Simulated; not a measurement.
**TiSi: tests of the settings**

The task, for TiSi: see how the occupation rule and width moves the results.

Program: an electronic-structure code. Level of theory: DFT PBE, scalar-relativistic, plane waves, PAW. These are calculated values, not measurements.

1 further run of the same task is left out (set aside as unsound or not needed).

## 1. Starting point

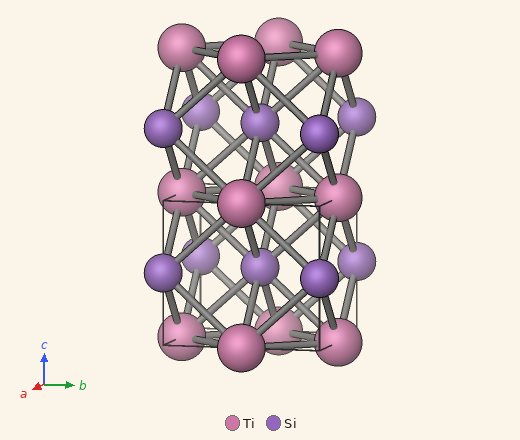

The starting structure, seen slightly off an axis (titanium pink, silicon purple). 1×1×2 cells are drawn. Atoms on the faces are drawn again on the opposite ones. The cell drawn here is the conventional one.

Coordinates:

```
Ti Si
1.0
     1.81618   -2.11762    0.00000
     1.81618    2.11762    0.00000
     0.00000    0.00000    3.80393
Ti Si
1 1
Direct
  0.50000 0.50000 0.00000
  0.00000 0.00000 0.50000
```

The structure comes from the Materials Project (structure only); it is used as listed.

## 2. The base input

File input.yaml:

```yaml
crystal:
  lattice:
    - [1.816178, -2.117624, 0.0]
    - [1.816178, 2.117624, 0.0]
    - [0.0, 0.0, 3.803934]
  atoms:
    - { symbol: Ti, position: [0.5, 0.5, 0.0] }
    - { symbol: Si, position: [0.0, 0.0, 0.5] }
basis:
  ecutwfc: 420
kpoints:
  mp_grid: { grid: [16, 16, 12] }
hamiltonian:
  xc: pbe
scf:
  occupations: { method: gaussian, width: 0.1 }
output:
  forces: true
  stress: true
  eigenvalues: true
  populations: true
```

Its results, from an earlier run: -1568.2696 eV/atom at zero smearing, pressure 0.03 GPa, largest force 0.000 eV/Å, no gap on the mesh, in 6 SCF cycles and 3.2 s.

## 3. Occupation rule and width: Gaussian 0.05 eV

input.yaml: that of step 2 with these lines changed.

```diff
@@ -15,3 +15,3 @@
 scf:
-  occupations: { method: gaussian, width: 0.1 }
+  occupations: { method: gaussian, width: 0.05 }
 output:
@@ -20,2 +20 @@
   eigenvalues: true
-  populations: true
```

What it wrote, shortened:

```text
Warning: RAYON_NUM_THREADS=2 ignored (pool sized by the plan → 2); use --threads N
[...]
Pseudopotentials: kind: paw
Pseudopotential: Ti, paw, valence charge 12, recommended cutoff 420 eV (normal), Ti.paw
Pseudopotential: Si, paw, valence charge 4, recommended cutoff 420 eV (normal), Si.paw
Functional definition: PBE
[...]
Crystal: 2 atoms, lattice volume = 29.260 Å³
Basis set: ecut = 420 eV, 573 PW (Γ), exchange–correlation on 40×40×54 points (8 copies of the dense FFT grid, shifted against one another)
Bands: 12, of which v1, the nominal top of the filled ones, is band 8 counted from 1 (7 counted from 0)
Symmetry: 8 space group operations
Space group: Cmmm (ITA 65), of the structure as read, at distance tolerance 3.1e-5 Å
k-points: 511 of 3072
[...]
SCF iter   1: F=—  HF=-3136.540656 eV  |F-HF|=—  |Δ(HF+E_count)|=         —  Δρ=3.98e-3  dr2=3.58e-3  ethr=1.77e-3  ⟨swp⟩=5.0  Hψ=33070  notcnv=0
[...]
SCF iter   6: F=-3136.539854 eV  HF=-3136.539854 eV  |F-HF|=5.07e-10  |Δ(HF+E_count)|=   2.34e-9  Δρ=2.61e-6  dr2=1.04e-9  ethr=3.85e-10  ⟨swp⟩=2.0  Hψ=19180  notcnv=0
[...]
SCF converged after 6 iterations
Free energy (F): -3136.539854 eV
[...]
E sigma→0 (E₀):  -3136.538957 eV
Entropy (-TS):   -0.001795 eV (-0.898 meV/atom)
Fermi energy:    13.366003 eV
[...]
--- Forces (eV/Å), atoms counted from 1 ---
  atom   1  Ti     0.00000000     0.00000000     0.00000000
  atom   2  Si     0.00000000     0.00000000     0.00000000
[...]
--- Stress (GPa, compression-positive) ---
        0.146468       0.000000       0.000000
        0.000000      -0.626460       0.000000
        0.000000       0.000000       0.544994
  P = ⅓ Tr σ = 0.0217 GPa (0.217 kbar)
--- Band table (eV; the first three rows and the last of 511) ---
  k-point 0: bands = ["-43.3093", "-19.7220", "-19.3160", "-19.2095", "1.6461", "10.9720", "11.6920", "12.2347", "15.0326", "15.7096", "16.2785", "18.5361"]
[...]
```

It took 2.5 s on 2 threads of an x86-64 CPU, shared host; peak memory 0.51 GiB.

Read-out: -1568.2695 eV/atom at zero smearing, pressure 0.02 GPa and no gap on the mesh.

## 4. Occupation rule and width: Gaussian 0.3 eV

input.yaml: that of step 3 with these lines changed.

```diff
@@ -15,3 +15,3 @@
 scf:
-  occupations: { method: gaussian, width: 0.05 }
+  occupations: { method: gaussian, width: 0.3 }
 output:
```

What it wrote, shortened:

```text
Warning: RAYON_NUM_THREADS=2 ignored (pool sized by the plan → 2); use --threads N
[...]
Pseudopotentials: kind: paw
Pseudopotential: Ti, paw, valence charge 12, recommended cutoff 420 eV (normal), Ti.paw
Pseudopotential: Si, paw, valence charge 4, recommended cutoff 420 eV (normal), Si.paw
Functional definition: PBE
[...]
Crystal: 2 atoms, lattice volume = 29.260 Å³
Basis set: ecut = 420 eV, 573 PW (Γ), exchange–correlation on 40×40×54 points (8 copies of the dense FFT grid, shifted against one another)
Bands: 12, of which v1, the nominal top of the filled ones, is band 8 counted from 1 (7 counted from 0)
Symmetry: 8 space group operations
Space group: Cmmm (ITA 65), of the structure as read, at distance tolerance 3.1e-5 Å
k-points: 511 of 3072
[...]
SCF iter   1: F=—  HF=-3136.567014 eV  |F-HF|=—  |Δ(HF+E_count)|=         —  Δρ=3.87e-3  dr2=3.02e-3  ethr=1.77e-3  ⟨swp⟩=5.0  Hψ=32369  notcnv=0
[...]
SCF iter   6: F=-3136.566312 eV  HF=-3136.566312 eV  |F-HF|=2.30e-10  |Δ(HF+E_count)|=   1.20e-9  Δρ=2.39e-6  dr2=1.06e-9  ethr=3.27e-10  ⟨swp⟩=2.0  Hψ=21643  notcnv=0
[...]
SCF converged after 6 iterations
Free energy (F): -3136.566312 eV
[...]
E sigma→0 (E₀):  -3136.538786 eV
Entropy (-TS):   -0.055051 eV (-27.525 meV/atom)
Fermi energy:    13.370334 eV
[...]
--- Forces (eV/Å), atoms counted from 1 ---
  atom   1  Ti     0.00000000     0.00000000     0.00000000
  atom   2  Si     0.00000000     0.00000000     0.00000000
[...]
--- Stress (GPa, compression-positive) ---
        0.261069       0.000000       0.000000
        0.000000      -0.122955       0.000000
        0.000000       0.000000       0.373212
  P = ⅓ Tr σ = 0.1704 GPa (1.704 kbar)
--- Band table (eV; the first three rows and the last of 511) ---
  k-point 0: bands = ["-43.3027", "-19.7170", "-19.3094", "-19.2021", "1.6446", "10.9745", "11.6914", "12.2396", "15.0364", "15.7144", "16.2847", "18.5337"]
[...]
```

It took 2.5 s on 2 threads of an x86-64 CPU, shared host; peak memory 0.49 GiB.

This run gives -1568.2694 eV/atom at zero smearing, pressure 0.17 GPa and no gap on the mesh.

## 5. Occupation rule and width: Gaussian 0.5 eV

input.yaml: that of step 4 with these lines changed.

```diff
@@ -15,3 +15,3 @@
 scf:
-  occupations: { method: gaussian, width: 0.3 }
+  occupations: { method: gaussian, width: 0.5 }
 output:
```

What it wrote, shortened:

```text
[...]
SCF converged after 6 iterations
Free energy (F): -3136.616849 eV
[...]
E sigma→0 (E₀):  -3136.535495 eV
Entropy (-TS):   -0.162707 eV (-81.354 meV/atom)
Fermi energy:    13.370551 eV
[...]
--- Forces (eV/Å), atoms counted from 1 ---
  atom   1  Ti    -0.00000000     0.00000000     0.00000000
  atom   2  Si    -0.00000000     0.00000000     0.00000000
[...]
--- Stress (GPa, compression-positive) ---
        0.679359       0.000000       0.000000
        0.000000       0.392179       0.000000
        0.000000       0.000000       0.364634
  P = ⅓ Tr σ = 0.4787 GPa (4.787 kbar)
--- Band table (eV; the first three rows and the last of 511) ---
  k-point 0: bands = ["-43.2957", "-19.7040", "-19.3063", "-19.1994", "1.6463", "10.9760", "11.6925", "12.2385", "15.0427", "15.7205", "16.2845", "18.5356"]
[...]
```

Wall time 2.7 s (2 threads of an x86-64 CPU, shared host); peak memory 0.52 GiB.

Read-out: -1568.2677 eV/atom at zero smearing, pressure 0.48 GPa and no gap on the mesh.

## 6. Occupation rule and width set to Fermi–Dirac 0.01 eV

input.yaml: that of step 5 with these lines changed.

```diff
@@ -15,3 +15,3 @@
 scf:
-  occupations: { method: gaussian, width: 0.5 }
+  occupations: { method: fermi_dirac, width: 0.01 }
 output:
```

What it wrote, shortened:

```text
[...]
SCF converged after 6 iterations
Free energy (F): -3136.539126 eV
[...]
E sigma→0 (E₀):  -3136.538841 eV
Entropy (-TS):   -0.000570 eV (-0.285 meV/atom)
Fermi energy:    13.366615 eV
[...]
--- Forces (eV/Å), atoms counted from 1 ---
  atom   1  Ti     0.00000000     0.00000000     0.00000000
  atom   2  Si    -0.00000000     0.00000000     0.00000000
[...]
--- Stress (GPa, compression-positive) ---
        0.159048       0.000000       0.000000
        0.000000      -0.695595       0.000000
        0.000000       0.000000       0.550039
  P = ⅓ Tr σ = 0.0045 GPa (0.045 kbar)
--- Band table (eV; the first three rows and the last of 511) ---
  k-point 0: bands = ["-43.3095", "-19.7218", "-19.3163", "-19.2100", "1.6462", "10.9718", "11.6919", "12.2342", "15.0326", "15.7095", "16.2780", "18.5363"]
[...]
```

Wall time 2.6 s (2 threads of an x86-64 CPU, shared host); peak memory 0.51 GiB.

Result: -1568.2694 eV/atom at zero smearing, pressure 0.00 GPa and no gap on the mesh.

## 7. Occupation rule and width set to Fermi–Dirac 0.05 eV

input.yaml: that of step 6 with these lines changed.

```diff
@@ -15,3 +15,3 @@
 scf:
-  occupations: { method: fermi_dirac, width: 0.01 }
+  occupations: { method: fermi_dirac, width: 0.05 }
 output:
```

What it wrote, shortened:

```text
[...]
SCF converged after 6 iterations
Free energy (F): -3136.544178 eV
[...]
E sigma→0 (E₀):  -3136.539247 eV
Entropy (-TS):   -0.009863 eV (-4.931 meV/atom)
Fermi energy:    13.370458 eV
[...]
--- Forces (eV/Å), atoms counted from 1 ---
  atom   1  Ti     0.00000000     0.00000000     0.00000000
  atom   2  Si     0.00000000     0.00000000     0.00000000
[...]
--- Stress (GPa, compression-positive) ---
        0.135420       0.000000       0.000000
        0.000000      -0.486603       0.000000
        0.000000       0.000000       0.486876
  P = ⅓ Tr σ = 0.0452 GPa (0.452 kbar)
--- Band table (eV; the first three rows and the last of 511) ---
  k-point 0: bands = ["-43.3070", "-19.7210", "-19.3132", "-19.2065", "1.6452", "10.9731", "11.6916", "12.2371", "15.0338", "15.7112", "16.2813", "18.5348"]
[...]
```

Run time: 2.5 s. Hardware: 2 threads of an x86-64 CPU, shared host; peak memory 0.51 GiB.

This run gives -1568.2696 eV/atom at zero smearing, pressure 0.05 GPa and no gap on the mesh.

## 8. Occupation rule and width: Methfessel–Paxton 0.01 eV

input.yaml: that of step 7 with these lines changed.

```diff
@@ -15,3 +15,3 @@
 scf:
-  occupations: { method: fermi_dirac, width: 0.05 }
+  occupations: { method: methfessel_paxton, width: 0.01 }
 output:
```

What it wrote, shortened:

```text
[...]
SCF converged after 5 iterations
Stability not checked: this state was not tested for a lower state beside it, because cold or Methfessel-Paxton smearing, or corrected tetrahedra, fill the levels in a way that the test cannot read (fill_not_monotonic; see scf.lower_state_search)
Free energy (F): -3136.538803 eV
[...]
E sigma→0 (E₀):  -3136.538801 eV
Entropy (-TS):   -0.000006 eV (-0.003 meV/atom)
Fermi energy:    13.366831 eV
[...]
--- Forces (eV/Å), atoms counted from 1 ---
  atom   1  Ti     0.00000000     0.00000000     0.00000000
  atom   2  Si     0.00000000     0.00000000     0.00000000
[...]
--- Stress (GPa, compression-positive) ---
        0.154604       0.000000       0.000000
        0.000000      -0.786547       0.000000
        0.000000       0.000000       0.595451
  P = ⅓ Tr σ = -0.0122 GPa (-0.122 kbar)
--- Band table (eV; the first three rows and the last of 511) ---
  k-point 0: bands = ["-43.3084", "-19.7214", "-19.3154", "-19.2082", "1.6457", "10.9722", "11.6916", "12.2353", "15.0331", "15.7104", "16.2795", "18.5353"]
[...]
```

It took 2.4 s on 2 threads of an x86-64 CPU, shared host; peak memory 0.52 GiB.

Result: -1568.2694 eV/atom at zero smearing, pressure -0.01 GPa and no gap on the mesh.

## 9. Occupation rule and width set to Methfessel–Paxton 0.5 eV

input.yaml: that of step 8 with these lines changed.

```diff
@@ -15,3 +15,3 @@
 scf:
-  occupations: { method: methfessel_paxton, width: 0.01 }
+  occupations: { method: methfessel_paxton, width: 0.5 }
 output:
```

What it wrote, shortened:

```text
Warning: RAYON_NUM_THREADS=2 ignored (pool sized by the plan → 2); use --threads N
[...]
Pseudopotentials: kind: paw
Pseudopotential: Ti, paw, valence charge 12, recommended cutoff 420 eV (normal), Ti.paw
Pseudopotential: Si, paw, valence charge 4, recommended cutoff 420 eV (normal), Si.paw
Functional definition: PBE
[...]
Crystal: 2 atoms, lattice volume = 29.260 Å³
Basis set: ecut = 420 eV, 573 PW (Γ), exchange–correlation on 40×40×54 points (8 copies of the dense FFT grid, shifted against one another)
Bands: 12, of which v1, the nominal top of the filled ones, is band 8 counted from 1 (7 counted from 0)
Symmetry: 8 space group operations
Space group: Cmmm (ITA 65), of the structure as read, at distance tolerance 3.1e-5 Å
k-points: 511 of 3072
[...]
SCF iter   1: F=—  HF=-3136.536315 eV  |F-HF|=—  |Δ(HF+E_count)|=         —  Δρ=4.21e-3  dr2=3.57e-3  ethr=1.77e-3  ⟨swp⟩=5.0  Hψ=32601  notcnv=0
[...]
SCF converged after 6 iterations
Stability not checked: this state was not tested for a lower state beside it, because cold or Methfessel-Paxton smearing, or corrected tetrahedra, fill the levels in a way that the test cannot read (fill_not_monotonic; see scf.lower_state_search)
Free energy (F): -3136.535352 eV
[...]
E sigma→0 (E₀):  -3136.538944 eV
Entropy (-TS):   0.014366 eV (7.183 meV/atom)
Fermi energy:    13.362888 eV
[...]
--- Forces (eV/Å), atoms counted from 1 ---
  atom   1  Ti    -0.00000000     0.00000000     0.00000000
  atom   2  Si    -0.00000000     0.00000000     0.00000000
[...]
--- Stress (GPa, compression-positive) ---
        0.003535       0.000000       0.000000
        0.000000      -0.370289       0.000000
        0.000000       0.000000       0.231415
  P = ⅓ Tr σ = -0.0451 GPa (-0.451 kbar)
--- Band table (eV; the first three rows and the last of 511) ---
  k-point 0: bands = ["-43.3076", "-19.7268", "-19.3119", "-19.2032", "1.6433", "10.9734", "11.6905", "12.2408", "15.0314", "15.7102", "16.2853", "18.5318"]
[...]
```

Wall time 2.5 s (2 threads of an x86-64 CPU, shared host); peak memory 0.51 GiB.

Result: -1568.2695 eV/atom at zero smearing, pressure -0.05 GPa and no gap on the mesh.

(Continued in part 2 of 2.)
